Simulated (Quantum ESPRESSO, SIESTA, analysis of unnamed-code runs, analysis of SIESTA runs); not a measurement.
# V_Si in SiC (F-43m): how far do the levels depend on the basis and the program? (SIESTA and Quantum ESPRESSO), part 3 of 4

We place the charge-transition levels of V_Si in SiC (F-43m) with atom-centred orbitals, then repeat the energies at other levels of method to see what holds. Model: a cell of 54 host atoms with 1 Si taken out.

SIESTA and Quantum ESPRESSO ; SIESTA numerical-orbital DFT, PBEsol, DZP basis, PseudoDojo 0.4.1 potentials converted to PSML; charged supercells in a uniform background, point-charge correction with alignment at far sites.

So far. Step 2 (Band edges): The gap at this level is 1.23 eV. Step 3 (Relaxing each charge state): Against the host's sites the lattice moves most at charge +2 (0.27 Å); the smallest move among the states is 0.11 Å.

## 4. Corrections and levels

A charged cell interacts with its images and the background. The point-charge term, screened by the static dielectric constant, takes that out, and the potential far from the defect is aligned with the host's. Chemical potentials: C (diamond) and Si (diamond), run alike.

By state, in eV; the first energy still holds the atoms taken out or put in:

```tsv
charge	moment (μB)	energy over the host, electrons at the valence top	point-charge term	potential shift at far sites	its spread	correction
−2	0	124.841	0.964	0.104	0.103	0.755
−2	2	124.577	0.964	0.104	0.100	0.755
−1	3	123.675	0.241	0.056	0.073	0.185
0	0	122.735	0.000	-	-	0.000
0	2	123.023	0.000	-	-	0.000
0	4	123.823	0.000	-	-	0.000
+1	1	122.480	0.241	-0.071	0.025	0.170
+2	0	122.472	0.964	-0.146	0.011	0.672
```

Potentials at atomic sites for charge −2 at 2 μB, some of the atoms; distances and the model charge refer to the site on which the defect was built:

```tsv
atom	distance from that site (Å)	potential less the host's (eV)	point-charge model (eV)
C35	1.998	1.455	0.459
Si5	3.054	0.135	0.038
Si13	3.062	0.134	0.036
Si29	3.068	0.130	0.035
C22	3.630	-0.060	-0.072
C28	3.634	-0.067	-0.072
Si38	4.367	-0.206	-0.162
C32	4.759	0.109	-0.134
Si19	5.351	-0.080	-0.163
Si40	5.356	-0.081	-0.163
C37	5.681	-0.148	-0.199
```

Over the charge states the far sites scatter by a standard deviation of up to 0.10 eV about the model, a measure of how poorly the alignment is known.

Limit set by the element alone; other compounds of these elements are not counted. Chemical potentials from the elements' reference states: C 0.00 eV, Si -0.50 eV. Formation energy by charge state (C-rich; gap 1.23 eV):

```tsv
charge	at valence top (eV)	at conduction bottom (eV)	correction included (eV)
+2	7.62	10.09	0.67
+1	7.12	8.36	0.17
0	7.21	7.21	0.00
−1	8.33	7.10	0.18
−2	9.81	7.34	0.76
```

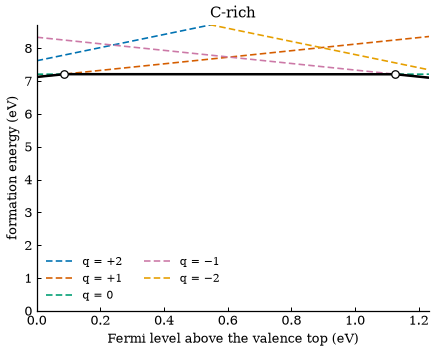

Formation energy against Fermi level; the thick line follows the lowest charge state and circles mark the transition levels.

Limit set by the element alone; other compounds of these elements are not counted. Chemical potentials from the elements' reference states: Si 0.00 eV, C -0.50 eV. Formation energy by charge state (Si-rich; gap 1.23 eV):

```tsv
charge	at valence top (eV)	at conduction bottom (eV)	correction included (eV)
+2	8.12	10.59	0.67
+1	7.62	8.86	0.17
0	7.71	7.71	0.00
−1	8.84	7.60	0.18
−2	10.31	7.84	0.76
```

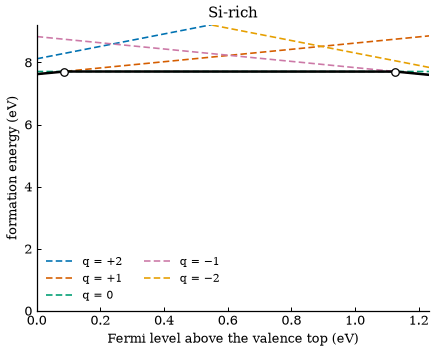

Formation energy against Fermi level; the thick line follows the lowest charge state and circles mark the transition levels.

So at this level: (+2/+1) at -0.49 eV (0.01 without the correction), (+1/0) at 0.08 eV (0.25 without the correction), (0/−1) at 1.13 eV (0.94 without the correction) and (−1/−2) at 1.47 eV (0.90 without the correction), in a gap of 1.23 eV. (+2/+1) and (−1/−2) lie outside the gap, so the charge beyond is not the lowest at any Fermi level in the gap, within the error of the correction.

## 5. SIESTA, PBEsol, DZP, energy shift 0.02 Ry, with orbitals at the vacancy, 2×2×2

The orbitals' energy shift goes from 0.005 to 0.02 Ry on the same structures. A larger shift confines the orbitals more: the run is cheaper, and the tails that carry anions and vacancy electrons are cut.

Input file defect.fdf:

```
SystemName                      Si26C27
SystemLabel                     defect
NumberOfSpecies                 3
NumberOfAtoms                   54
%block ChemicalSpeciesLabel
  1   14 Si
  2    6 C
  3  -14 Si_ghost
%endblock ChemicalSpeciesLabel
LatticeConstant                 1.0 Ang
%block LatticeVectors
     0.000003000     6.564408000     6.564408000
     6.564408000     0.000003000     6.564408000
     6.564408000     6.564408000     0.000003000
%endblock LatticeVectors
AtomicCoordinatesFormat         Fractional
%block AtomicCoordinatesAndAtomicSpecies
     0.000359363    -0.001268965    -0.000889189  1
     0.083286623     0.082815598     0.082919796  2
     0.000621915    -0.000798778     0.333681194  1
[... 2 atom lines left out ...]
     0.083289441     0.083206723     0.749569173  2
[... 12 atom lines left out ...]
     0.334746257    -0.000781487    -0.001376667  1
[... 11 atom lines left out ...]
     0.333711967     0.668318988    -0.005785520  1
[... 3 atom lines left out ...]
     0.420074341     0.755165945     0.754323218  2
     0.666244466    -0.000391124    -0.001275286  1
[... 16 atom lines left out ...]
     0.750933044     0.748879392     0.748518659  2
     0.333334400     0.666667733     0.666667733  3
%endblock AtomicCoordinatesAndAtomicSpecies
%block kgrid.MonkhorstPack
    2   0   0  0.50
    0   2   0  0.50
    0   0   2  0.50
%endblock kgrid.MonkhorstPack
XC.Functional                   GGA
XC.Authors                      PBEsol
PAO.BasisSize                   DZP
PAO.EnergyShift                 0.02 Ry
Mesh.Cutoff                     300 Ry
NetCharge                       -2.0
OccupationFunction              FD
ElectronicTemperature           0.01 eV
MaxSCFIterations                150
SCF.MustConverge                true
SCF.Mixer.Method                Pulay
SCF.Mixer.Weight                0.2
SCF.Mixer.History               10
SCF.DM.Tolerance                1.0e-4
SCF.H.Tolerance                 1.0e-3 eV
WriteForces                     true
Charge.Mulliken                 end
SaveRho                         true
SaveElectrostaticPotential      true
Charge.Hirshfeld                end
Charge.Voronoi                  end
```

Launch:

```console
$ OMP_NUM_THREADS=1 siesta defect.fdf > defect.out
```

The log of the run:

```text
Version         : 5.4.2

                           ***********************
                           *  WELCOME TO SIESTA  *
                           ***********************

[...]
reinit: Reading from file defect.fdf

reinit: -----------------------------------------------------------------------
reinit: System Name: Si26C27
reinit: -----------------------------------------------------------------------
reinit: System Label: defect
reinit: -----------------------------------------------------------------------

initatom: Reading input for the pseudopotentials and atomic orbitals ----------
Species number:   1 Atomic number:   14 Label: Si
Species number:   2 Atomic number:    6 Label: C
Species number:   3 Atomic number:  -14 Label: Si_ghost (floating PAOs)

[... pseudopotential checks and orbital generation ...]

prinput: Basis input

PAO.BasisType split

%block ChemicalSpeciesLabel
    1   14 Si                      # Species index, atomic number, species label
    2    6 C                       # Species index, atomic number, species label
    3  -14 Si_ghost                # Species index, atomic number, species label
%endblock ChemicalSpeciesLabel

%block PAO.Basis                 # Define Basis set
# WARNING: This information might be incomplete!
Si                    2                    # Species label, number of l-shells
 n=3   0   2                         # n, l, Nzeta
   4.967      3.681
   1.000      1.000
 n=3   1   2 P   1                   # n, l, Nzeta, Polarization, NzetaPol
   6.155      4.617
[...]
C                     2                    # Species label, number of l-shells
 n=2   0   2                         # n, l, Nzeta
[...]
(Free)E + p*V (eV/cell)    -7413.1490
Target enthalpy (eV/cell)    -7410.1016
[...]
siesta: Final energy (eV):
siesta:  Band Struct. =   -2321.212959
siesta:       Kinetic =    4233.416385
siesta:       Hartree =     891.914726
siesta:         Exch. =   -2420.957811
siesta:         Corr. =    -301.518550
siesta:   Exch.-corr. =   -2722.476361
siesta:  Ion-electron =   -5381.204175
siesta:       Ion-ion =   -4431.734627
siesta:         Total =   -7410.084052
siesta:         Fermi =      -3.777835
[...]
siesta: Atomic forces (eV/Ang):
siesta:      1    0.008650   -0.000346    0.011821
siesta:      2    0.019332   -0.002418    0.009822
siesta:      3   -0.011203    0.000676    0.002059
[...]
siesta:     53   -0.013574    0.000080   -0.002680
siesta:     54   -0.001002    0.000608    0.001080
siesta: ----------------------------------------
siesta:    Tot   -0.009056   -0.000749   -0.000672
[...]
siesta: Stress tensor (static) (eV/Ang**3):
siesta:     0.004966   -0.001086   -0.001001
siesta:    -0.001086    0.006503   -0.000957
siesta:    -0.001001   -0.000957    0.004691
[...]
siesta: Cell volume =        565.739362 Ang**3
[...]
siesta: Pressure (static):
siesta:                Solid            Molecule  Units
siesta:          -0.00005867         -0.00006785  Ry/Bohr**3
siesta:          -0.00538656         -0.00622964  eV/Ang**3
siesta:          -8.63022799         -9.98098090  kBar
[...]
mulliken: Qtot =      214.000

Mulliken Atomic Populations:
Atom #   charge [q] valence [e]  Species
     1    -0.245775    4.245775  Si
     2     0.168365    3.831635  C
     3    -0.245442    4.245442  Si
     4     0.171023    3.828977  C
     5    -0.253416    4.253416  Si
     6     0.171253    3.828747  C
[...]
50    -0.257477    4.257477  Si
    51     0.171133    3.828867  C
    52    -0.257474    4.257474  Si
    53     0.172617    3.827383  C
    54     3.465001    0.534999  Si_ghost
 Total     2.000000

[...]
Job completed
```

On the kept structures the largest force at this level is 0.18 eV/Å, so they are not at rest here, and a relaxation would lower the states by unlike amounts.

At charge −2 (moment 0 μB), 0 (moment 4 μB), +1 and 0 (moment 2 μB) filled and empty levels, counted over both spins and all k-points, touch or overlap: the last carrier shares a level or a band, or the held moment keeps an electron of one spin above an empty level of the other.

By state, in eV; the first energy still holds the atoms taken out or put in:

```tsv
charge	moment (μB)	energy over the host, electrons at the valence top	point-charge term	potential shift at far sites	its spread	correction
−2	0	124.628	0.964	0.064	0.103	0.837
−2	2	124.369	0.964	0.063	0.100	0.838
−1	3	123.546	0.241	0.015	0.073	0.227
0	0	122.655	0.000	-	-	0.000
0	2	122.951	0.000	-	-	0.000
0	4	123.749	0.000	-	-	0.000
+1	1	122.455	0.241	-0.113	0.026	0.128
+2	0	122.487	0.964	-0.188	0.013	0.589
```

Against the first level the gap goes from 1.23 to 1.17 eV, and the level that moves most, (−1/−2), from 1.47 to 1.43 eV.

(Part 3 of 4 ends here.)

[Logs are printed without paths, hosts, clocks, repeated set-up lines and the standing remarks that a program may print on its own settings, such as how far it seeks lower states.]

[Hosts, paths, dates, database ids (printed as entryN), source tags and the programs' standing remarks are cut or masked in the printed files.]

[For some hosts the program warned that the k-mesh of the response run may be too coarse for force constants and the static dielectric constant; such warnings are not shown here.]

[Charge tables in the logs are Mulliken or Hirshfeld populations, whose sizes and signs can differ; where basis functions stand at a vacancy, SIESTA counts their charge against the missing atom's valence.]

[In relaxation paths of CP2K, step 0 can be the structure after the first move, since the trajectory file begins there, and the last row can be the final structure solved once more.]

[This study's Quantum ESPRESSO runs used version 7.5.]
